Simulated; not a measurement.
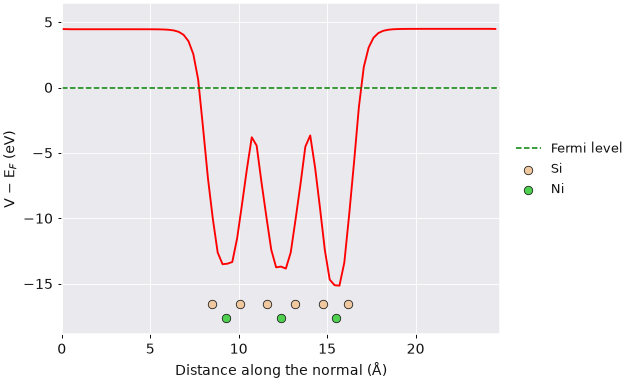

Plane-averaged electrostatic potential energy of an electron across the slab; circles at the bottom mark the heights of the atoms (positions after relaxation).

Structure: a (111) slab cut from Si₂Ni (Fm-3m), ended by Si planes, 9 atoms in the cell; a = 3.81 Å, b = 3.81 Å, c = 24.78 Å, α = 90.00°, β = 90.00°, γ = 120.00°.

Method: DFT PBEsol, scalar-relativistic, plane waves, PAW, no spin polarisation, 9×9×1 k mesh, 420 eV cutoff.

Read off the work function of each face.

Answer. The work function is 4.48 eV on the top face and 4.46 eV on the bottom face. The two vacuum levels nearly agree, so the slab has next to no dipole along its normal.

How thick are slab and vacuum?

Answer. The outermost atoms are 7.7 Å apart, which leaves 17.1 Å of vacuum in a cell 24.8 Å high.

The run has no spin polarisation, so a magnetic state may lie lower.

Cost: a run of the PBEsol relaxation behind this (9 atoms in its input) took 45 s (wall time) on 2 threads of Intel Xeon Platinum 8259CL (Skylake/Cascade Lake), with a peak memory of 0.71 GiB. The host was shared with other jobs. The program was a development build.
